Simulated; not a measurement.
**A series of single points on Al2O3**

System: Al2O3 (10 atoms in the cell).
Method: DFT PBE, scalar-relativistic, plane waves, PAW, PAW set soft_1, no spin polarisation.

The 7 runs differ only in the geometry, by a shift of atoms along one path in a fixed cell. The shift s is measured from run 4: O9 moves along the Cartesian direction (−0.57, −0.33, 0.75), and Al1, Al2, Al3, Al4, O6, O7 and O10 with it in fixed proportion. The structure derives from an entry of the Crystallography Open Database.

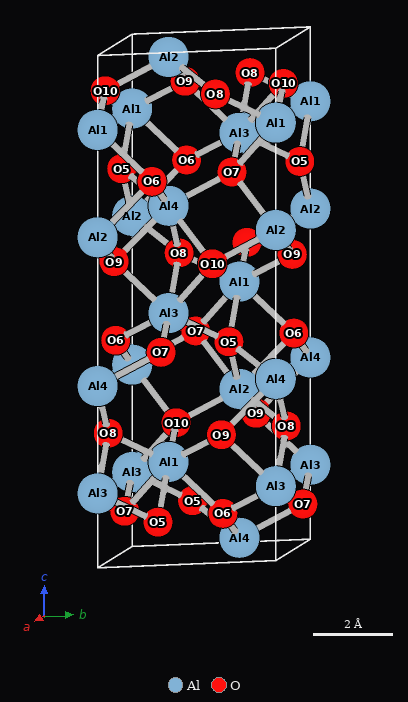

Figure 1. The structure of run 4 (ball-and-stick view of the cell 3 times as large as that of the calculation, set on its symmetry axes, seen slightly off an axis; atoms are numbered from 1 in the order of the input).

### Input of run 4
```yaml
crystal:
  lattice:
    - [2.4040892946, 1.3880016014, 4.3737619151]
    - [-2.4040892946, 1.3880016014, 4.3737619151]
    - [0.0, -2.7760032028, 4.3737619151]
  atoms:
    - { symbol: Al, position: [0.8547586721, 0.8547586721, 0.8547586721] }
    - { symbol: Al, position: [0.6452413279, 0.6452413279, 0.6452413279] }
    - { symbol: Al, position: [0.1452413279, 0.1452413279, 0.1452413279] }
    - { symbol: Al, position: [0.3547586721, 0.3547586721, 0.3547586721] }
    - { symbol: O, position: [0.0551086532, 0.4448913468, 0.75] }
    - { symbol: O, position: [0.75, 0.0551086532, 0.4448913468] }
    - { symbol: O, position: [0.4448913468, 0.75, 0.0551086532] }
    - { symbol: O, position: [0.9448913468, 0.5551086532, 0.25] }
    - { symbol: O, position: [0.25, 0.9448913468, 0.5551086532] }
    - { symbol: O, position: [0.5551086532, 0.25, 0.9448913468] }
basis:
  ecutwfc: 520.0
kpoints:
  mp_grid: { grid: [6, 6, 6] }
hamiltonian:
  xc: pbe
  pseudopotentials: { kind: paw, paw: { folder: soft_1 } }
scf:
  occupations: { method: gaussian, width: 0.05 }
output:
  forces: true
  stress: true
  eigenvalues: true
```

Command:
```bash
dft run input.yaml --threads 4 --pin off --max-ram 8192MiB --backend cpu --events-out ev --progress --plain --runs-dir out
```

Lattice vectors (Å) and fractional positions of run 4:
```
   2.404089    1.388002    4.373762
  -2.404089    1.388002    4.373762
   0.000000   -2.776003    4.373762
Al  0.854759  0.854759  0.854759
Al  0.645241  0.645241  0.645241
Al  0.145241  0.145241  0.145241
Al  0.354759  0.354759  0.354759
O   0.055109  0.444891  0.750000
O   0.750000  0.055109  0.444891
O   0.444891  0.750000  0.055109
O   0.944891  0.555109  0.250000
O   0.250000  0.944891  0.555109
O   0.555109  0.250000  0.944891
```

Run 6 differs from it as follows:
```diff
-    - { symbol: Al, position: [0.8547586721, 0.8547586721, 0.8547586721] }
-    - { symbol: Al, position: [0.6452413279, 0.6452413279, 0.6452413279] }
-    - { symbol: Al, position: [0.1452413279, 0.1452413279, 0.1452413279] }
-    - { symbol: Al, position: [0.3547586721, 0.3547586721, 0.3547586721] }
-    - { symbol: O, position: [0.0551086532, 0.4448913468, 0.75] }
-    - { symbol: O, position: [0.75, 0.0551086532, 0.4448913468] }
-    - { symbol: O, position: [0.4448913468, 0.75, 0.0551086532] }
-    - { symbol: O, position: [0.9448913468, 0.5551086532, 0.25] }
-    - { symbol: O, position: [0.25, 0.9448913468, 0.5551086532] }
-    - { symbol: O, position: [0.5551086532, 0.25, 0.9448913468] }
+    - { symbol: Al, position: [0.8523200824, 0.853416164, 0.8585397699] }
+    - { symbol: Al, position: [0.6465637092, 0.6476964419, 0.6414638326] }
+    - { symbol: Al, position: [0.1476799176, 0.146583836, 0.1414602301] }
+    - { symbol: Al, position: [0.3534362908, 0.3523035581, 0.3585361674] }
+    - { symbol: O, position: [0.0551598841, 0.444942379, 0.7499623839] }
+    - { symbol: O, position: [0.7616552099, 0.039265658, 0.4290484506] }
+    - { symbol: O, position: [0.460683211, 0.7383824062, 0.0709004174] }
+    - { symbol: O, position: [0.9448401159, 0.555057621, 0.2500376161] }
+    - { symbol: O, position: [0.2383447901, 0.960734342, 0.5709515494] }
+    - { symbol: O, position: [0.539316789, 0.2616175938, 0.9290995826] }
```

### Results, with one run withheld

```csv
run,shift s of O9 (Å),"free energy per atom, from the lowest run given (meV)",pressure (GPa),gap on the mesh (eV),force along the path (eV/Å)
1,−0.1550,34.14,1.00,5.45,4.335
2,−0.1162,19.34,0.70,5.56,3.289
3,−0.0388,2.19,0.35,5.75,1.125
4,0.0000,0.00,0.30,5.80,0.000
5,0.0775,8.97,0.50,5.72,−2.336
6,0.1162,?,?,?,?
7,0.1550,36.56,1.13,5.60,−4.810
```

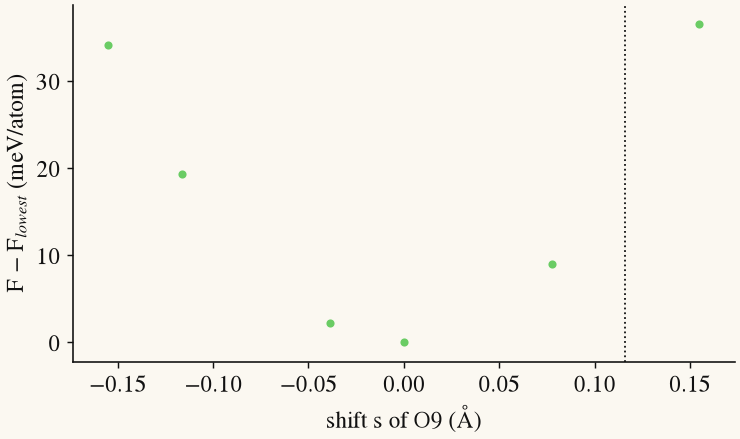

Figure 2. Free energy per atom of the runs given; the dotted line marks run 6.

Fit the runs given and predict run 6.

A cubic polynomial in the coordinate, fitted to the 6 runs given, misses them by at most 0.01 meV per atom. With x = s + 0.0129, it reads F = 0.2349 − 37.836 x + 1459 x² + 326.74 x³ (meV per atom). At run 6 it gives 20.37 meV per atom, and the run itself gives 20.35. The slope of the fit gives a force −dF/ds of −3.552 eV/Å along the path (summed over the atoms that move), and the printed forces give −3.552 eV/Å. The fit has its minimum at s = 0.0000 Å. The gap on the mesh lies between 5.45 eV (run 1) and 5.80 eV (run 4); run 6 has 5.66 eV. These are gaps of this functional on this mesh, which can miss the band edges; they aren't the measured gap.

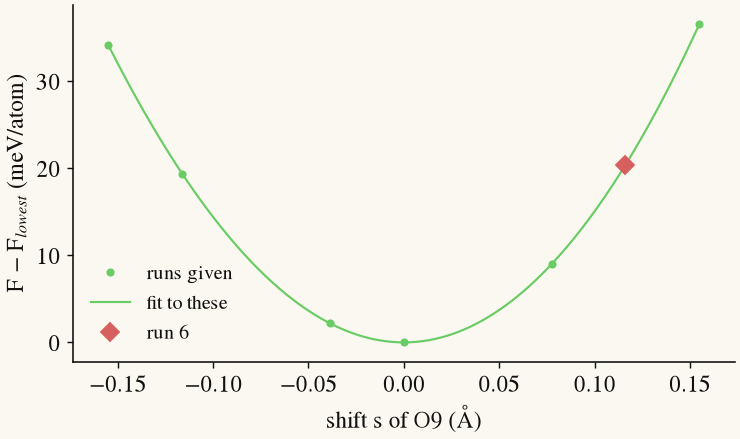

Figure 3. The fit and the withheld run.

### Output, shortened to warnings, some set-up lines, iterations and results (run 6)
```
Basis set: ecut = 520 eV, 2327 PW (Γ), exchange–correlation on 80×80×80 points (8 copies of the dense FFT grid, shifted against one another)
Symmetry: 2 space group operations
k-points: 112 of 216
Initial density: superposition of atomic densities (chi_scale 0.1, normalization cell, long waves kept (reshape's long-wave potential 0.00 eV rms))
[...]
SCF iter   1: F=—  HF=-5573.056637 eV  |F-HF|=—  |Δ(HF+E_count)|=         —  Δρ=1.29e-1  dr2=1.37e1  ethr=3.10e-3  ⟨swp⟩=7.3  Hψ=18813  notcnv=0  defer=30
SCF iter   2: F=—  HF=-5569.522855 eV  |F-HF|=—  |Δ(HF+E_count)|=    3.53e0  Δρ=4.29e-2  dr2=7.73e-1  ethr=3.10e-3  ⟨swp⟩=3.1  Hψ=8753  notcnv=0  defer=405
SCF iter   3: F=—  HF=-5569.435423 eV  |F-HF|=—  |Δ(HF+E_count)|=   8.74e-2  Δρ=2.20e-2  dr2=2.42e-1  ethr=1.61e-3  ⟨swp⟩=2.0  Hψ=4091  notcnv=0  defer=405
SCF iter   4: F=—  HF=-5569.432937 eV  |F-HF|=—  |Δ(HF+E_count)|=   2.49e-3  Δρ=1.49e-3  dr2=9.75e-4  ethr=5.05e-4  ⟨swp⟩=3.0  Hψ=6633  notcnv=0  defer=405
SCF iter   5: F=—  HF=-5569.434355 eV  |F-HF|=—  |Δ(HF+E_count)|=   1.42e-3  Δρ=3.44e-4  dr2=8.83e-5  ethr=2.03e-6  ⟨swp⟩=2.0  Hψ=5687  notcnv=0  defer=293
SCF iter   6: F=—  HF=-5569.434390 eV  |F-HF|=—  |Δ(HF+E_count)|=   3.57e-5  Δρ=2.93e-4  dr2=5.37e-5  ethr=1.84e-7  ⟨swp⟩=2.0  Hψ=6342  notcnv=0  defer=293
SCF iter   7: F=—  HF=-5569.434382 eV  |F-HF|=—  |Δ(HF+E_count)|=   8.26e-6  Δρ=4.08e-5  dr2=1.50e-6  ethr=1.12e-7  ⟨swp⟩=2.1  Hψ=5332  notcnv=0  defer=293
SCF iter   8: F=-5569.434383 eV  HF=-5569.434383 eV  |F-HF|=2.00e-8  |Δ(HF+E_count)|=   1.15e-6  Δρ=6.23e-6  dr2=3.01e-8  ethr=2.08e-10  ⟨swp⟩=10.8  Hψ=20285  notcnv=0
SCF 1 converged in 8 iterations: F = -5569.434383 eV  dr2 = 3.01e-8
SCF converged after 8 iterations
Free energy (F): -5569.434383 eV
Harris-Foulkes:  -5569.434383 eV  (|F-HF|=2.00e-8)
Internal energy: -5569.434383 eV  (E = F + TS)
E sigma→0 (E₀):  -5569.434383 eV
Fermi energy:    10.266962 eV
--- Per-component energies (eV) ---
  E_band       = 53.079320
  E_kinetic    = 1135.910225
  E_local      = -1991.149815  (includes V_loc(G=0)·N_el)
  E_nonlocal   = 350.870812
  E_hartree    = 757.385139
  E_xc         = -590.699424
  E_vxc        = -679.082326  (∫ρ·V_xc dr)
  E_paw        = -2857.310045  (= ΣΔE_a)
  E_vpaw       = -278.239905  (= ΣTr[D̂ρ^β])
  E_aug_tail   = 0.001287  (compensation charges beyond the density's cutoff)
  E_ewald      = -2374.442563
  E_smearing   = -0.000000  (= −TS)
  E_closure    = -0.000000  (closes the sum)
  Σ components = -5569.434383   (vs F -5569.434383, Δ=0.00e0)
--- Forces (eV/Å), atoms counted from 1 ---
  atom   1  Al     0.05232546     0.17891757    -0.40945175
  atom   2  Al     0.05303638    -0.17941296     0.40947968
  atom   3  Al    -0.05232546    -0.17891757     0.40945175
  atom   4  Al    -0.05303638     0.17941296    -0.40947968
  atom   5  O     -0.03927780    -0.00183822    -0.00174300
  atom   6  O     -0.61148264    -0.13409513     0.62776183
  atom   7  O     -0.60926894     0.13433991    -0.62603311
  atom   8  O      0.03927780     0.00183822     0.00174300
  atom   9  O      0.61148264     0.13409513    -0.62776183
  atom  10  O      0.60926894    -0.13433991     0.62603311
  max |Σ_I F_I| component: 1.11e-16 eV/Å
--- Stress (GPa, compression-positive) ---
        3.092262      -0.007773       0.004649
       -0.007773      -0.175795      -0.642937
        0.004649      -0.642933      -0.651093
  P = ⅓ Tr σ = 0.7551 GPa (7.551 kbar)
```

Time and hardware: 7 timed runs behind this (PBE single point; inputs of 10 atoms) took 4.2 to 15 s of wall time each (median 14 s), on 4 threads of Arm Neoverse N1. The hosts were shared, so the times are rough. The program was a development build.
